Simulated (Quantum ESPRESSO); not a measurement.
# Atomic motion in the optical modes of LaN

LaN, tetragonal, space group P4/nmm (No. 129). Drawn are two of the zone-centre modes. The arrows give direction and relative size of each atom's displacement. Modes computed with LDA in Quantum ESPRESSO (a plane-wave cutoff of 612 eV and 6 × 6 × 6 k-points), at the computed lattice constants.

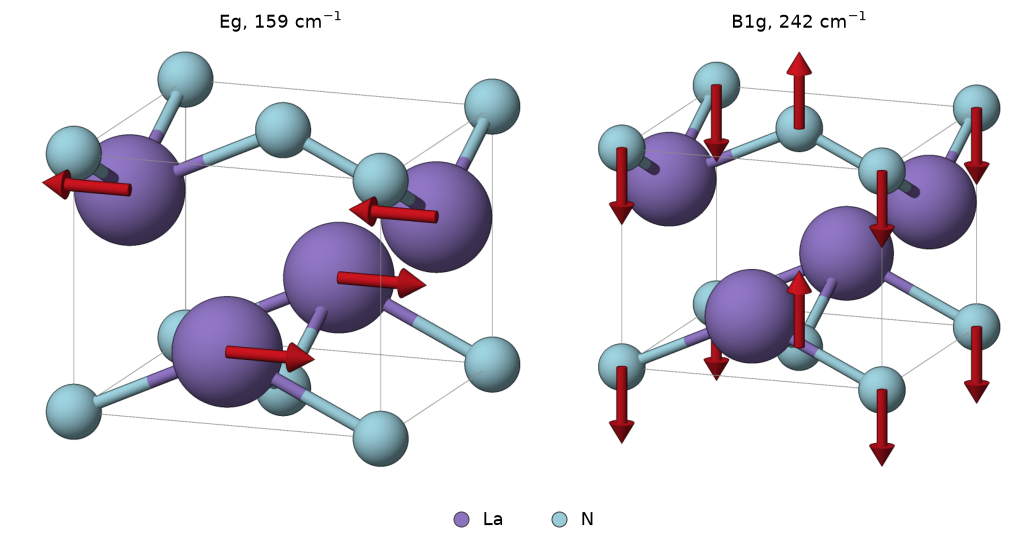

- The Eg mode at 159 cm⁻¹ is twofold, so the motion can also point elsewhere; in it the N atoms stay at rest and the La atoms move. It absorbs no infrared light.
- The B1g mode at 242 cm⁻¹: the La atoms stay at rest and the N atoms move. It absorbs no infrared light.

This is not the usual form of LaN, which has the space group Fm3̄m.

Wall times in the study that this comes from, which may hold more runs than are used here (LDA, LaN, 4 atoms, k-mesh 6×6×6, cutoff 45 Ry), on shared hosts:

| program | run | hardware | wall time |
| --- | --- | --- | --- |
| Quantum ESPRESSO's pw.x | SCF | 4 MPI ranks of Intel Xeon Platinum 8488C (Sapphire Rapids) | 17 s |
| Quantum ESPRESSO's ph.x | phonons by linear response | 4 MPI ranks of Intel Xeon Platinum 8488C (Sapphire Rapids) | 4.8 min |
| Quantum ESPRESSO's dynmat.x | zone-centre modes, IR and Raman | 1 thread of Intel Xeon Platinum 8488C (Sapphire Rapids) | 0.64 s |

Each time is that of one step. Some steps read the files of earlier runs, which need not all be listed here.

[This study's Quantum ESPRESSO runs used version 7.5.]
